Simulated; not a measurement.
# Spin–orbit coupling in the absorption of RbScS₂

RbScS₂ in the trigonal space group R3̄m; a = 3.830 Å and c = 22.656 Å. Both runs use PBE on 8 × 8 × 8 k-points, from independent transitions between the bands; one adds spin–orbit coupling. The plot shows ε₂ for a field across the optic axis.

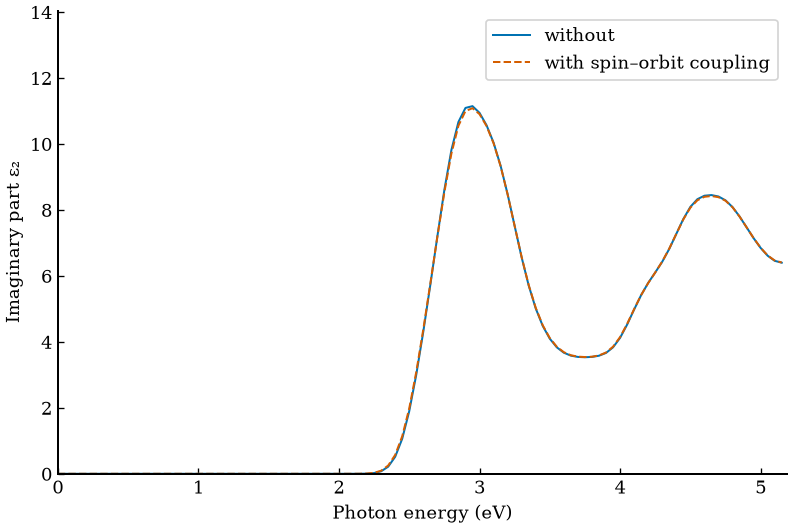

| run | smallest vertical gap (eV) | ε∞, field across the optic axis | one peak of ε₂ (eV) |
| --- | --- | --- | --- |
| without | 2.48 | 6.67 | 2.9 |
| with spin–orbit coupling | 2.45 | 6.67 | 2.9 |

The coupling changes the smallest vertical gap by −0.03 eV. In the range drawn the two curves lie at most 1 % of the tallest peak apart. Small bumps can be left over from the k-mesh. The attraction between electron and hole is left out; it would move strength to lower energies. Local fields are left out. The smallest gap of all, 1.77 eV on the mesh, is indirect; the weak absorption that sets in there needs phonons and is missing here. PBE as a rule gives too small a gap.

Values given without a source come from calculations.

Wall times of the underlying runs (SCF and optical response, RbScS2, 4 atoms, k-mesh 7×7×7, cutoff 420 eV, dense mesh 8×8×8), all on 4 threads of Arm Neoverse V1, shared host:

| level | wall time |
| --- | --- |
| PBE | 65 s |
| PBE, spin-orbit | 16 min |
